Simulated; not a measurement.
# Charge state 0 of B_Al in AlN (P6_3mc), part 2 of 2

How does the lattice of AlN (P6_3mc) respond to B_Al at charge 0, and which states lie at the filling edge? The model is a cell of 72 host atoms with 1 Al taken out and 1 B put in.

Plane-wave PAW DFT, r2SCAN and HSE06; relaxation and single points of a defect supercell.

So far: Set-up; Relaxing the atoms, r2SCAN.

### Step 3. Geometry, HSE06

Level of this step: plane-wave PAW DFT, HSE06; relaxation of all atoms of a supercell; PAW set soft_1.

A change of functional changes the forces, most of all where a carrier localises, so the structure is relaxed again under HSE06.

Contents of q0.hrelax/input.yaml:

```yaml
crystal:
  checkpoint: "../q0.relax.run"
  host: checkpoint
basis:
  ecutwfc: 420
  xc_grid: 2
hamiltonian:
  xc: hse06
  pseudopotentials: { kind: paw, paw: { folder: soft_1 } }
kpoints:
  mp_grid: { grid: [1, 1, 1], shift: [0.25, 0.25, 0.25] }
scf:
  occupations: { method: fixed }
  max_iter: 100
output:
  forces: true
  charged_corrections:
    epsilon: [4.49, 4.49, 4.72]
    static_epsilon: [8.15, 8.15, 9.65]
    defect_position: [0.444444, 0.555556, 0.499602]
relax:
  f_tol: 0.03
  max_steps: 40
  escape_saddle: false
checkpoint:
  write: "../q0.hrelax.run"
  compress: false
  write_wavefunctions: true
  write_every: 100000
```

Run with:

```console
dft run input.yaml --threads 8 --pin off --max-ram 18841MiB --backend cpu --events-out ev --progress --plain --runs-dir out
```

Numbers of over 12 decimals in the logs are rounded to 6 here.

What it wrote:

```text
[...]
Warning: kpoints.mp_grid.shift: disabling space-group detection — at a shift other than 0 and half a step a hybrid functional's run that is held to the crystal's symmetry can end above its lowest state, and by default nothing tells of it, so the full k-mesh [...]
crystal.checkpoint: the structure is that of <dir>, a `relax` run, at its step 6: its result, under r2scan at a charge of 0 e; 72 atoms read, 0 with a starting moment; this deck's functional is hse06; no density is read with it (checkpoint.read); [...]
exact exchange: scf.exx.singularity resolves to wigner_seitz, which cuts the screened interaction at the faces of the exchange supercell's Wigner-Seitz cell, so that each pair interacts once, at the shortest of its separations (the periodic images that this [...]
[...]
davidson cushion auto → on  (no smearing: the cushion is to keep the highest requested band from converging to the state above it; pin scf.eigensolver.cushion to override)
Crystal: 72 atoms, lattice volume = 748.907 Å³
Basis set: ecut = 420 eV, 14685 PW (Γ), exchange–correlation on 128×128×144 points (8 copies of the dense FFT grid, shifted against one another)
Bands: 216, of which v1, the nominal top of the filled ones, is band 144 counted from 1 (143 counted from 0)
Symmetry: 1 space group operations
k-points: 1
[...]
SCF iter   1: F=—  HF=-32940.709587 eV  |F-HF|=—  |Δ(HF+E_count)|=         —  Δρ=1.38e-1  dr2=1.73e2  ethr=1.00e-1  ⟨swp⟩=5.0  Hψ=832  notcnv=0
[...]
SCF iter  12: F=-32890.386228 eV  HF=-32890.386228 eV  |F-HF|=8.08e-10  |Δ(HF+E_count)|=   2.02e-8  Δρ=1.27e-6  dr2=9.39e-9  ethr=7.23e-11  ⟨swp⟩=4.0  Hψ=553  notcnv=0
SCF 1 converged in 12 iterations: F = -32890.386228 eV  dr2 = 9.39e-9
[...]
Exchange kernel: α = 0.2500, screened, ω = 0.2079 Å⁻¹, Wigner–Seitz truncation, v(0) = 858.6100 eV·Å³, q-mesh 1×1×1, nearest image of the exchange supercell L = 9.32 Å, pair-density grid 45×45×48, without the augmentation charges, whose exchange is taken in [...]
Frozen-core exchange: fock
[...]
SCF iter   7: F=-32906.664439 eV  HF=-32906.664442 eV  |F-HF|=3.05e-6  |Δ(HF+E_count)|=   8.20e-6  Δρ=1.55e-5  dr2=5.19e-6  ethr=1.95e-8  ⟨swp⟩=4.0  Hψ=515  notcnv=0
SCF 2 stopped early in 7 iterations: F = -32906.664439 eV  dr2 = 5.19e-6
  Residual-converged pass: ⟨swp⟩=3.0  Hψ=548  notcnv=0  max |occ|·‖R‖ = 4.7e-6 eV (tolerance 6.7e-6 eV)  dr2=5.19e-6  dr2_onsite=6.60e-7  max |Δocc| = 0.0e0
hybrid outer 1: dexx = +1.027e-1 eV, tail = 4.78e-5 eV
SCF iter   1: F=—  HF=-32906.663898 eV  |F-HF|=—  |Δ(HF+E_count)|=         —  Δρ=1.83e-5  dr2=2.90e-6  ethr=8.30e-8  ⟨swp⟩=7.0  Hψ=530  notcnv=0
[...]
SCF iter   3: F=-32906.663898 eV  HF=-32906.663898 eV  |F-HF|=2.94e-8  |Δ(HF+E_count)|=   6.24e-9  Δρ=3.61e-6  dr2=5.64e-8  ethr=6.80e-11  ⟨swp⟩=4.0  Hψ=578  notcnv=0
SCF 3 converged in 3 iterations: F = -32906.663898 eV  dr2 = 5.64e-8
[...]
hybrid outer 2: dexx = +2.720e-7 eV, tail = 1.19e-7 eV, Δε = 5.28e-4 eV (about 3.20e-5 eV left of the loop's levels), ΔF = 1.52e-3 eV/Å (tail 4.54e-4)
relax step   1: F+E_penalty+E_count = -32906.66389792 eV  Δ(F+E_penalty+E_count) = +0.000e0 eV  max|allowed force component| = 1.178e-1 eV/Å  Δτ_max = 0.0000 Å  (22 SCF iters, accepted)
[...]
relax step   2: F+E_penalty+E_count = -32906.66542166 eV  Δ(F+E_penalty+E_count) = -1.524e-3 eV  max|allowed force component| = 6.203e-2 eV/Å  Δτ_max = 0.0040 Å  (9 SCF iters, accepted)
[...]
relax step   3: F+E_penalty+E_count = -32906.66581635 eV  Δ(F+E_penalty+E_count) = -3.947e-4 eV  max|allowed force component| = 1.557e-2 eV/Å  Δτ_max = 0.0033 Å  (10 SCF iters, accepted)
hybrid SCF converged: 2 outer / 10 inner (+0 warm-up), last move |dexx| = 5.18e-9 eV, tail = 7.70e-9 eV
Stability not checked: this state was not tested for a lower state beside it, because the functional holds exact exchange (a hybrid, or Hartree-Fock), whose exchange loop this test does not read (fock_operator; see scf.lower_state_search)
Free energy (F): -32906.665816 eV
[...]
Internal energy: -32906.665816 eV  (E = F + TS)
E sigma→0 (E₀):  -32906.665816 eV
Fermi energy:    5.966017 eV
[...]
--- Forces (eV/Å), atoms counted from 1 ---
  atom   1  Al    -0.00060896     0.00018266    -0.00092460
  atom   2  Al     0.00140574    -0.00677511     0.00059832
  [... 6 atoms left out ...]
  atom   9  Al    -0.00034140     0.00050167    -0.00439497
  [... 1 atom left out ...]
  atom  11  N      0.00071116     0.00174856     0.00196331
  [... 1 atom left out ...]
  atom  13  Al     0.00075948     0.00098119    -0.00128956
  [... 20 atoms left out ...]
  atom  34  B      0.00206739    -0.00258561    -0.01556397
  atom  35  N     -0.00664114     0.00382117     0.00438561
  [... 1 atom left out ...]
  atom  37  Al    -0.00074806     0.00077620    -0.00103143
  [... 2 atoms left out ...]
  atom  40  N      0.00072605    -0.00032932     0.00946885
  atom  41  Al    -0.00041524     0.00068568    -0.00385063
  [... 1 atom left out ...]
  atom  43  N     -0.00076892     0.00020384     0.00168084
  [... 1 atom left out ...]
  atom  45  Al    -0.00032087    -0.00088494    -0.00190929
  [... 27 atoms left out ...]
  max |Σ_I F_I| component: 9.71e-5 eV/Å
--- Band table (eV) ---
[...]
guard bands above this table: 20 of the run's 216 bands. The solve was not asked for them (output.publish_guard_bands: true or output.eigenvalues: true publishes all)
--- Relaxed structure (3 steps of the walk, 3 accepted, 0 SCFs on fresh bases) ---
  F+E_penalty+E_count = -32906.66581635 eV   max|allowed force component| = 1.557e-2 eV/Å
  atoms:
    - { symbol: Al, position: [0.222249, 0.110992, 0.249259] }
    - { symbol: Al, position: [0.116268, 0.225394, 0.499569] }
    [... 6 atoms left out ...]
    - { symbol: Al, position: [0.227799, 0.446893, 0.253433] }
    [... 1 atom left out ...]
    - { symbol: N, position: [0.246897, 0.456952, 0.447044] }
    [... 1 atom left out ...]
    - { symbol: Al, position: [0.224512, 0.445227, 0.742791] }
    [... 20 atoms left out ...]
    - { symbol: B, position: [0.444486, 0.555079, 0.503277] }
    - { symbol: N, position: [0.542965, 0.456540, 0.447141] }
    [... 1 atom left out ...]
    - { symbol: Al, position: [0.554305, 0.445209, 0.742800] }
    [... 2 atoms left out ...]
    - { symbol: N, position: [0.444553, 0.554965, 0.668504] }
    - { symbol: Al, position: [0.552621, 0.771708, 0.253426] }
    [... 1 atom left out ...]
    - { symbol: N, position: [0.542563, 0.752589, 0.447055] }
    [... 1 atom left out ...]
    - { symbol: Al, position: [0.554295, 0.775005, 0.742800] }
    [... 27 atoms left out ...]
```

The job ended after 3.2 min (8 threads of Arm Neoverse V1, shared host; peak memory 1.9 GiB; 25 min of CPU time).

Relaxation path:

| step | energy less that of the first step (eV) | largest force component (eV/Å) |
| --- | --- | --- |
| 1 | 0.0000 | 0.1178 |
| 2 | -0.0015 | 0.0620 |
| 3 | -0.0019 | 0.0156 |

The largest force component ends at 0.0156 eV/Å, within the tolerance of 0.03 eV/Å. The energy fell by 0.00 eV.

Neighbours of B34 at the end:

| atom | distance (Å) |
| --- | --- |
| N40 | 1.645 |
| N35 | 1.685 |
| N43 | 1.690 |
| N11 | 1.690 |
| Al37 | 2.972 |
| Al45 | 2.973 |
| Al13 | 2.973 |
| Al33 | 3.039 |
| Al41 | 3.041 |
| Al9 | 3.041 |
| Al58 | 3.065 |
| Al26 | 3.065 |
| Al66 | 3.066 |
| Al2 | 3.066 |
| Al42 | 3.068 |
| Al10 | 3.068 |

### Step 4. Levels and charges at this geometry

This run also reports how far each state near the gap is spread.

Contents of q0.hyb/input.yaml:

```yaml
crystal:
  checkpoint: "../q0.hrelax.run"
  host: checkpoint
basis:
  ecutwfc: 420
  xc_grid: 2
hamiltonian:
  xc: hse06
  pseudopotentials: { kind: paw, paw: { folder: soft_1 } }
kpoints:
  mp_grid: { grid: [1, 1, 1], shift: [0.25, 0.25, 0.25] }
scf:
  occupations: { method: fixed }
  max_iter: 100
output:
  forces: true
  charged_corrections:
    epsilon: [4.49, 4.49, 4.72]
    static_epsilon: [8.15, 8.15, 9.65]
    defect_position: [0.444444, 0.555556, 0.499602]
  eigenvalues: true
  eigenstates: { localisation: true }
  populations: true
checkpoint:
  read: "../q0.hrelax.run"
  write: "../q0.hyb.run"
  compress: false
  write_wavefunctions: false
  write_every: 100000
```

What it wrote:

```text
[...]
Crystal: 72 atoms, lattice volume = 748.907 Å³
Basis set: ecut = 420 eV, 14685 PW (Γ), exchange–correlation on 128×128×144 points (8 copies of the dense FFT grid, shifted against one another)
Bands: 216, of which v1, the nominal top of the filled ones, is band 144 counted from 1 (143 counted from 0)
Symmetry: 1 space group operations
k-points: 1
[...]
Stability of the state it starts from, as read at its close in the unpolarized treatment: not read, because the functional holds exact exchange (a hybrid, or Hartree-Fock), whose exchange loop this test does not read (fock_operator)
[...]
Frozen-core exchange: fock
[...]
SCF iter   2: F=-32906.665816 eV  HF=-32906.665816 eV  |F-HF|=1.96e-9  |Δ(HF+E_count)|=  6.04e-10  Δρ=4.94e-7  dr2=2.32e-9  ethr=1.45e-12  ⟨swp⟩=5.0  Hψ=664  notcnv=0
SCF 1 converged in 2 iterations: F = -32906.665816 eV  dr2 = 2.32e-9
[...]
[... 1 atom left out ...]
  atom  37  Al    -0.00074562     0.00077511    -0.00103627
  [... 2 atoms left out ...]
  atom  40  N      0.00072282    -0.00032346     0.00956625
  atom  41  Al    -0.00041592     0.00069054    -0.00384139
  [... 1 atom left out ...]
  atom  43  N     -0.00076552     0.00036651     0.00162524
  [... 1 atom left out ...]
  atom  45  Al    -0.00032148    -0.00088283    -0.00191483
  [... 27 atoms left out ...]
  max |Σ_I F_I| component: 7.37e-5 eV/Å
--- Band table (eV) ---
[...]
--- Löwdin populations: 72 sites ---
  site symbol       q [e]
     0     Al      1.8911
     1     Al      1.8946
  [... 6 atoms left out ...]
     8     Al      1.8971
  [... 1 atom left out ...]
    10      N      5.8481
  [... 1 atom left out ...]
    12     Al      1.8888
  [... 20 atoms left out ...]
    33      B      2.6397
    34      N      5.8469
  [... 1 atom left out ...]
    36     Al      1.8890
  [... 2 atoms left out ...]
    39      N      5.8536
    40     Al      1.8972
  [... 1 atom left out ...]
    42      N      5.8478
  [... 1 atom left out ...]
    44     Al      1.8886
  [... 27 atoms left out ...]
  spilling = 0.008163 (of n_electrons = 288.000000)
[key lines of the parts left out:]
Free energy (F): -32906.665816 eV
Fermi energy:    5.966016 eV
```

Wall time 53 s (8 threads); peak memory 2 GiB.

Reading the cycles: dr2 is the Hartree energy of the density residual (eV), the measure of convergence; HF is the Harris–Foulkes estimate of the energy, which meets the free energy F at convergence.

States next to the filling edge at the first k-point, on the run's own zero (eigenstates.tsv). The participation number counts the atoms that a state is spread over, of 72; bands count from 0.

| spin | band | energy (eV) | occupation | participation | largest share on | share |
| --- | --- | --- | --- | --- | --- | --- |
| both | 138 | 5.596 | 2.00 | 41.9 | N40 | 0.06 |
| both | 139 | 5.634 | 2.00 | 38.1 | N35 | 0.07 |
| both | 140 | 5.798 | 2.00 | 43.4 | N19 | 0.04 |
| both | 141 | 5.826 | 2.00 | 39.5 | N35 | 0.06 |
| both | 142 | 5.835 | 2.00 | 37.9 | N43 | 0.06 |
| both | 143 | 5.966 | 2.00 | 44.4 | N35 | 0.04 |
| both | 144 | 12.643 | 0.00 | 60.7 | N59 | 0.03 |
| both | 145 | 12.767 | 0.00 | 66.3 | Al41 | 0.03 |
| both | 146 | 12.887 | 0.00 | 63.6 | N51 | 0.03 |
| both | 147 | 13.035 | 0.00 | 65.6 | Al50 | 0.03 |
| both | 148 | 13.091 | 0.00 | 65.8 | Al41 | 0.02 |

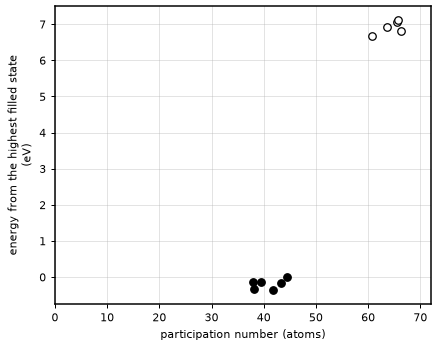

States next to the filling edge at the first k-point: energy against spread. Filled marks are occupied, open marks empty.

Under HSE06 at one point at (¼, ¼, ¼), the highest filled state is spread over 44 of 72 atoms, and the lowest empty one, 6.68 eV above it, is spread over 61 of 72 atoms.

Löwdin populations of the atoms near the centre, and their excess over far atoms of the same element, which can also hold differences between inequivalent host sites (the log counts sites from 0):

| atom | distance from the centre (Å) | electrons | excess |
| --- | --- | --- | --- |
| B34 | 0.04 | 2.640 | - |
| N43 | 1.67 | 5.848 | -0.194 |
| N35 | 1.68 | 5.847 | -0.195 |
| N11 | 1.68 | 5.848 | -0.194 |
| N40 | 1.68 | 5.854 | -0.189 |
| Al45 | 3.00 | 1.889 | -0.002 |
| Al13 | 3.00 | 1.889 | -0.001 |
| Al37 | 3.00 | 1.889 | -0.001 |

### Step 5. What came out

- charge: 0
- total moment: none, the run has no spin polarisation
- energy gained in the first finished relaxation of this state as set up: 3.28 eV, from the randomly displaced start
- largest displacement from the ideal sites (HSE06): 0.21 Å, counted against the far atoms
- neighbours of B34 (HSE06): N 1.65, N 1.69, N 1.69, N 1.69, Al 2.97, Al 2.97, Al 2.97 Å
- move of B34 off its site: 0.04 Å
- highest filled state at the first k-point: spread over 44 of 72 atoms
- lowest empty state at the first k-point: 6.68 eV above it, spread over 61 of 72 atoms

At charge 0 the cell relaxes by 3.28 eV from its start (a figure that depends in part on that start) in its first finished relaxation; after the last one (HSE06) atoms stand up to 0.21 Å from the ideal sites; at the first k-point the highest filled state is spread over 44 of 72 atoms and the lowest empty one lies 6.68 eV above it. The energy fell by 3.285 eV from the randomly displaced start; against the sites as typed, N40 ends farthest off, by 0.21 Å, once the mean shift is taken out. Under HSE06, first to last step the energy falls by 0.002 eV; the largest move, 0.007 Å, is that of N35. What this leaves open: one k-point off the zone centre stands for the whole zone.

[Logs are printed without paths, hosts, clocks, repeated set-up lines and the standing remarks that a program may print on its own settings, such as how far it seeks lower states.]

[Hosts, paths, dates, database ids (printed as entryN), source tags and the programs' standing remarks are cut or masked in the printed files.]

[A defect's name tells the site on which it was built; relaxed atoms can leave that site.]

[For some hosts the program warned that the k-mesh of the response run may be too coarse for force constants and the static dielectric constant; such warnings are not shown here.]
